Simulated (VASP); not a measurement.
# Which magnetic order does Ba2FeMoO6 take?, part 3 of 3

Is Ba2FeMoO6 a ferromagnet or an antiferromagnet at this level? The start is a cell from a database of measured crystal structures.

VASP 6.6.1, plane waves and PAW; the level of theory is named at each step.

Still holding for the runs below: The magnetic state follows from one typed start and may not be the lowest.

So far. Step 2 (Magnetic order, 10 atoms, start order ferro): The largest moment at the end is 4.11 μB, and the moments of the cell sum to 4.00 μB. Step 3 (Magnetic order, 20 atoms, start order antiferro …): The largest moment at the end is 4.08 μB, and the moments of the cell sum to 0.00 μB.

### 4. Magnetic order, 20 atoms, start order antiferro q=(0,1/2,1/2)

Level of this step: PBE, DFT+U (Fe d 4.5 eV, Mo d 2 eV), spin-polarised, from moments of both signs; plane waves and PAW (Ba_sv, Fe, Mo_sv, O) (VASP).

The input, INCAR:

```
SYSTEM = Ba2FeMoO6
PREC = Normal
ENCUT = 480
EDIFF = 1E-06
NELM = 150
ISMEAR = -1
SIGMA = 0.05
LREAL = Auto
ALGO = Normal
GGA = PE
NBANDS = 98
ISPIN = 2
MAGMOM = 0 0 0 0 4 -4 2 -2 0 0 0 0 0 0 0 0 0 0 0 0
LDAU = .TRUE.
LDAUTYPE = 2
LDAUL = -1 2 2 -1
LDAUU = 0 4.5 2 0
LDAUJ = 0 0 0 0
LDAUPRINT = 1
LASPH = .TRUE.
LMAXMIX = 4
LORBIT = 11
LWAVE = .FALSE.
LCHARG = .FALSE.
KPAR = 4
AMIX = 0.2
BMIX = 1E-04
AMIX_MAG = 0.8
BMIX_MAG = 1E-04
```

The input, POSCAR:

```
Ba2FeMoO6
1.0
    0.0000000000      4.0345000000      4.0345000000
    8.0690000000      0.0000000000      8.0690000000
    8.0690000000      4.0345000000      4.0345000000
Ba Fe Mo O
4 2 2 12
Direct
    0.2500000000      0.0000000000      0.2500000000
    0.2500000000      0.5000000000      0.2500000000
    0.7500000000      0.0000000000      0.7500000000
    0.7500000000      0.5000000000      0.7500000000
    0.5000000000      0.0000000000      0.5000000000
    0.5000000000      0.5000000000      0.5000000000
    0.0000000000      0.0000000000      0.0000000000
    0.0000000000      0.5000000000      0.0000000000
    0.7568000000      0.0000000000      0.2432000000
    0.7568000000      0.5000000000      0.2432000000
    0.2432000000      0.2568000000      0.2432000000
    0.2432000000      0.7568000000      0.2432000000
    0.2432000000      0.0000000000      0.7568000000
    0.2432000000      0.5000000000      0.7568000000
    0.7568000000      0.7432000000      0.7568000000
    0.7568000000      0.2432000000      0.7568000000
    0.2432000000      0.7432000000      0.7568000000
    0.2432000000      0.2432000000      0.7568000000
    0.7568000000      0.2568000000      0.2432000000
    0.7568000000      0.7568000000      0.2432000000
```

The input, KPOINTS:

```
Automatic mesh
0
Gamma
8 4 8
0 0 0
```

Potentials, in the order of the species: Ba_sv, Fe, Mo_sv and O (PBE family, release 64).

On the command line:

```sh
> mpirun -np 4 vasp_std
```

Output:

```text
[banner, memory and clock lines left out]
running    4 mpi-ranks, on    1 nodes
[...]
LDA part: xc-table for (Slater+PW92), standard interpolation
 POSCAR, INCAR and KPOINTS ok, starting setup
[...]
entering main loop
       N       E                     dE             d eps       ncg     rms          rms(c)
DAV:   1     0.169905041215E+04    0.16991E+04   -0.74310E+04 15480   0.153E+03
DAV:   2     0.499663144649E+02   -0.16491E+04   -0.15519E+04 16364   0.429E+02
DAV:   3    -0.165736984348E+03   -0.21570E+03   -0.20900E+03 18194   0.166E+02
DAV:   4    -0.177549951633E+03   -0.11813E+02   -0.11637E+02 23064   0.420E+01
[...]
DAV:  27    -0.142061316758E+03    0.64782E-04   -0.25645E-05 19216   0.189E-02    0.568E-01
DAV:  28    -0.142061503109E+03   -0.18635E-03   -0.13289E-05 18680   0.342E-02    0.591E-01
DAV:  29    -0.142060871672E+03    0.63144E-03   -0.17980E-04 22344   0.769E-02    0.544E-01
 hard stop encountered!  aborting job ...
|                                                                             |
|           W    W    AA    RRRRR   N    N  II  N    N   GGGG   !!!           |
|           W    W   A  A   R    R  NN   N  II  NN   N  G    G  !!!           |
|           W    W  A    A  R    R  N N  N  II  N N  N  G       !!!           |
|           W WW W  AAAAAA  RRRRR   N  N N  II  N  N N  G  GGG   !            |
|           WW  WW  A    A  R   R   N   NN  II  N   NN  G    G                |
|           W    W  A    A  R    R  N    N  II  N    N   GGGG   !!!           |
|                                                                             |
|     The electronic self-consistency was not achieved in the given           |
|     number of steps (NELM). The forces and other quantities evaluated       |
|     might not be reliable so examine the results carefully. If you find     |
|     spurious results, we suggest increasing NELM, if you were close to      |
|     convergence or switching to a different ALGO or adjusting the           |
|     density mixing parameters otherwise.                                    |
|                                                                             |

 soft stop encountered!  aborting job ...
```

Elapsed: 26 min, on 4 MPI ranks of Intel Xeon Platinum 8375C at 2.90GHz (Ice Lake), shared host.

The run was stopped at its time limit, and its numbers are not used.

### 5. Magnetic order, 20 atoms, start order antiferro q=(0,1/2,1/2) (run 2)

INCAR: that of step 4 with these lines changed.

```diff
@@ -12,3 +12,3 @@
 ISPIN = 2
-MAGMOM = 0 0 0 0 4 -4 2 -2 0 0 0 0 0 0 0 0 0 0 0 0
+MAGMOM = 0 0 0 0 4 -4 -2 2 0 0 0 0 0 0 0 0 0 0 0 0
 LDAU = .TRUE.
```

POSCAR is that of step 4.

KPOINTS is that of step 4.

On the command line:

```sh
> mpirun -np 4 vasp_std
```

Output:

```text
[... set-up lines as in an earlier step ...]
 entering main loop
       N       E                     dE             d eps       ncg     rms          rms(c)
DAV:   1     0.169863528963E+04    0.16986E+04   -0.74319E+04 15480   0.153E+03
DAV:   2     0.490077552089E+02   -0.16496E+04   -0.15527E+04 16406   0.429E+02
DAV:   3    -0.165766370609E+03   -0.21477E+03   -0.20821E+03 18260   0.166E+02
DAV:   4    -0.177422498071E+03   -0.11656E+02   -0.11474E+02 22912   0.417E+01
[...]
DAV:  26    -0.142058000256E+03    0.39353E-03   -0.96281E-05 21360   0.449E-02    0.187E-01
DAV:  27    -0.142058444475E+03   -0.44422E-03   -0.53669E-05 19574   0.429E-02    0.177E-01
DAV:  28    -0.142057600335E+03    0.84414E-03   -0.12505E-04 21744   0.755E-02    0.195E-01
 hard stop encountered!  aborting job ...
 [... a notice as in an earlier step ...]

 soft stop encountered!  aborting job ...
```

Wall time 26 min (4 MPI ranks).

The run was stopped at its time limit, and its numbers are not used.

### 6. Magnetic order, 10 atoms, start order ferri

System of this step: Ba2FeMoO6. Symmetry: Fm-3m, No. 225, cubic system. Conventional cell: a = 8.069 Å, b = 8.069 Å, c = 8.069 Å, α = 90.00°, β = 90.00°, γ = 90.00°. Nearest to Ba lie 12 O at 2.85 Å. Fe has 6 O at 2.07 Å nearest. Mo has 6 O at 1.96 Å nearest. O has 1 Mo at 1.96 Å and 1 Fe at 2.07 Å and 4 Ba at 2.85 Å nearest. Farther neighbours and most contacts between anions are not listed.

INCAR: that of step 5 with these lines changed.

```diff
@@ -7,8 +7,8 @@
 SIGMA = 0.05
-LREAL = Auto
+LREAL = .FALSE.
 ALGO = Normal
 GGA = PE
-NBANDS = 98
+NBANDS = 49
 ISPIN = 2
-MAGMOM = 0 0 0 0 4 -4 -2 2 0 0 0 0 0 0 0 0 0 0 0 0
+MAGMOM = 0 0 4 -2 0 0 0 0 0 0
 LDAU = .TRUE.
```

The input, POSCAR:

```
Ba2FeMoO6
1.0
    0.0000000000      4.0345000000      4.0345000000
    4.0345000000      0.0000000000      4.0345000000
    4.0345000000      4.0345000000      0.0000000000
Ba Fe Mo O
2 1 1 6
Direct
    0.2500000000      0.2500000000      0.2500000000
    0.7500000000      0.7500000000      0.7500000000
    0.5000000000      0.5000000000      0.5000000000
    0.0000000000      0.0000000000      0.0000000000
    0.7568000000      0.2432000000      0.2432000000
    0.2432000000      0.7568000000      0.2432000000
    0.2432000000      0.7568000000      0.7568000000
    0.7568000000      0.2432000000      0.7568000000
    0.2432000000      0.2432000000      0.7568000000
    0.7568000000      0.7568000000      0.2432000000
```

The input, KPOINTS:

```
Automatic mesh
0
Gamma
8 8 8
0 0 0
```

On the command line:

```sh
> mpirun -np 4 vasp_std
```

Output:

```text
[... set-up lines as in an earlier step ...]
 entering main loop
       N       E                     dE             d eps       ncg     rms          rms(c)
DAV:   1     0.795985508773E+03    0.79599E+03   -0.37250E+04  5684   0.152E+03
DAV:   2    -0.671594982453E+01   -0.80270E+03   -0.75856E+03  6595   0.415E+02
DAV:   3    -0.858270946278E+02   -0.79111E+02   -0.77878E+02  6974   0.145E+02
DAV:   4    -0.890016383999E+02   -0.31745E+01   -0.31472E+01  8504   0.271E+01
[...]
DAV:  16    -0.711750788851E+02   -0.28480E-04   -0.12761E-04  8451   0.136E-01    0.296E-02
DAV:  17    -0.711750884151E+02   -0.95300E-05   -0.34016E-05  8055   0.429E-02    0.903E-03
DAV:  18    -0.711750890610E+02   -0.64593E-06   -0.30270E-06  5678   0.138E-02
   1 F= -.71175089E+02 E0= -.71169739E+02  d E =-.107003E-01  mag=     4.0000
```

Run time: 91 s. Hardware: 4 MPI ranks; peak memory 1.6 GiB.

Parts of OUTCAR (step 6):

```text
  Total        3.6139982      3.6139982      3.6139982     -0.0000000      0.0000000     -0.0000000
  in kB       44.0858647     44.0858647     44.0858647     -0.0000000      0.0000000     -0.0000000
  external PRESSURE =      44.0858647 kB  Pullay stress =       0.0000000 kB

 POSITION                                       TOTAL-FORCE (eV/Angst)
 -----------------------------------------------------------------------------------
      2.01725      2.01725      2.01725        -0.000000      0.000000     -0.000000
      6.05175      6.05175      6.05175        -0.000000      0.000000      0.000000
      4.03450      4.03450      4.03450        -0.000000      0.000000      0.000000
      0.00000      0.00000      0.00000        -0.000000     -0.000000      0.000000
      1.96238      4.03450      4.03450         0.114613      0.000000      0.000000
      4.03450      1.96238      4.03450        -0.000000      0.114613      0.000000
      6.10662      4.03450      4.03450        -0.114613      0.000000      0.000000
      4.03450      6.10662      4.03450        -0.000000     -0.114613      0.000000
      4.03450      4.03450      1.96238        -0.000000      0.000000      0.114613
      4.03450      4.03450      6.10662        -0.000000      0.000000     -0.114613
 -----------------------------------------------------------------------------------
    total drift:                               -0.000000     -0.000000     -0.000000

  FREE ENERGIE OF THE ION-ELECTRON SYSTEM (eV)
  ---------------------------------------------------
  free  energy   TOTEN  =       -71.1750890610 eV

  energy  without entropy=      -71.1643887147  energy(sigma->0) =      -71.16973889

 magnetization (x)
# of ion       s       p       d       tot
------------------------------------------
    1       -0.000   0.000  -0.006  -0.007
    2       -0.000   0.000  -0.006  -0.007
    3        0.018   0.021   4.074   4.113
    4        0.002   0.003  -0.507  -0.502
    5        0.006   0.068   0.000   0.074
    6        0.006   0.068   0.000   0.074
    7        0.006   0.068   0.000   0.074
    8        0.006   0.068   0.000   0.074
    9        0.006   0.068   0.000   0.074
   10        0.006   0.068   0.000   0.074
--------------------------------------------------
tot          0.054   0.431   3.553   4.039

[... 2 parts as in an earlier step ...]

[... 1 further part left out ...]
[key lines of the parts left out:]
E-fermi :   5.6388
```

Spin moment in the PAW sphere by atom:

```
atom  spin moment in the PAW sphere (μB)
 Ba1                               -0.01
 Ba2                               -0.01
 Fe3                                4.11
 Mo4                               -0.50
  O5                                0.07
  O6                                0.07
  O7                                0.07
  O8                                0.07
  O9                                0.07
 O10                                0.07
```

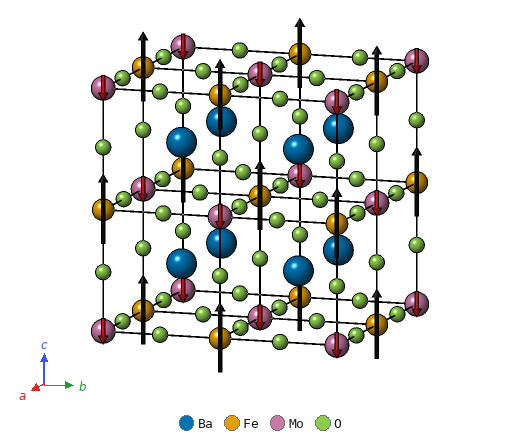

Spin moment in the PAW sphere as arrows, the longest 4.11 μB. Up and down stand for the sign. Arrows give size and sign along the axis of quantisation, drawn up and down the page. Each arrow also spans its atom, so small moments look longer than they are. The two directions have two colours. Some periodic images of atoms are drawn too.

The largest moment at the end is 4.11 μB, and the moments of the cell sum to 4.00 μB.

### 7. Summary

This step: collinear magnetic orders, PBE, DFT+U (Fe d 4.5 eV, Mo d 2 eV); plane waves and PAW (VASP 6.6.1).

No new run; the numbers come from the runs before.

Numbers from this step:

```yaml
mean_moment_in_the_lowest_run: 2.308 μB
```

Orders, by row:

```
                order  signs  energy above the lowest (meV/magnetic atom)  total moment (μB)  mean moment on carriers (μB)  gap on the mesh (eV)  signs at the end, of the atoms given a moment
                ferro     ++                                            0              3.999                         2.308                     0                                             +-
antiferro q=(0,0,1/2)   +-+-                                        63.95                  0                         2.042                     0                                           +-00
                ferri     +-                                            0                  4                         2.308                     0                                             +-
```

### 8. What came out

* lowest order: ferri
* mean moment in the lowest run: 2.31 μB

**Reading.** The lowest run started as ferro and holds 2.31 μB on average over the atoms that were given a moment; the next state, from antiferro q=(0,0,1/2), lies 64.0 meV a magnetic atom higher. The starts ferro and ferri ended within 0.5 meV of each other, with moments of like size, so they probably reached one state. It ends with the signs +- and a net moment of 4.00 μB a cell: opposed moments that don't cancel. The starts ferro and antiferro q=(0,0,1/2) ended with other signs than typed, or lost moments. The cell was not relaxed for each state; their pressures run from 4.4 to 4.4 GPa, which can move the order. Only these collinear orders were tried, and their comparison leaves spin-orbit coupling out.

[Lines on the potential files, build, host, timing and source positions are cut from VASP's logs without a mark.]

[Logs are printed without paths, hosts, clocks, repeated set-up lines and the standing remarks that a program may print on its own settings, such as how far it seeks lower states.]

[Hosts, paths, dates, database ids (printed as entryN), source tags and the programs' standing remarks are cut or masked in the printed files.]

[Runs that stopped without an error message from VASP are left out.]

[In band tables of VASP the shares of atoms and orbitals are scaled to a sum of 1 inside the atoms' spheres.]
